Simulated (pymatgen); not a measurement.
# Diffraction lines of CeGa₆Pd

CeGa₆Pd, tetragonal, space group P4/mmm (No. 123), with a = 4.341 Å and c = 7.834 Å (computed by DFT). This is a computed pattern, not a measured one: kinematic neutron intensities for neutrons of 1.494 Å from 10° to 60°, with B factors of 0.5 to 0.6 Å², nuclear scattering alone. Only the 25 strongest lines are included.

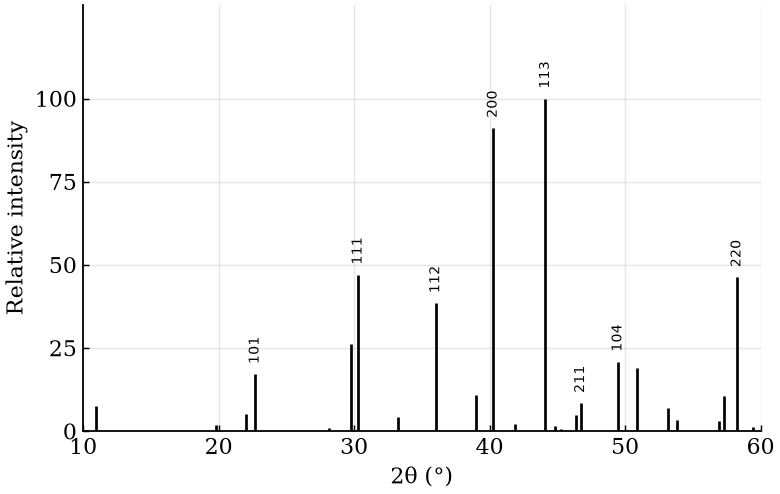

The strongest line is (113) at 2θ = 44.12°, which by Bragg's law belongs to a spacing of 1.989 Å. The next strongest, (200) at 40.26°, reaches 91 % of it. The first line, (001) at 10.94°, comes from the widest-spaced planes that reflect noticeably, 7.834 Å apart. The lines (001), (002), (003) and (005) are orders of reflection by the same planes, stacked along the long c axis.

The nine strongest lines:

| 2θ (°) | d (Å) | hkl | planes | relative intensity |
| --- | --- | --- | --- | --- |
| 22.69 | 3.797 | 101 | 8 | 17 |
| 29.77 | 2.908 | 102 | 8 | 26 |
| 30.30 | 2.858 | 111 | 8 | 47 |
| 36.02 | 2.416 | 112 | 8 | 38 |
| 40.26 | 2.170 | 200 | 4 | 91 |
| 44.12 | 1.989 | 113 | 8 | 100 |
| 49.47 | 1.785 | 104 | 8 | 21 |
| 50.87 | 1.739 | 212 | 16 | 19 |
| 58.25 | 1.535 | 220 | 4 | 46 |

Run time: 1.9 s on 1 thread of Arm Neoverse V1, shared host (pymatgen, neutron powder pattern, CeGa6Pd).
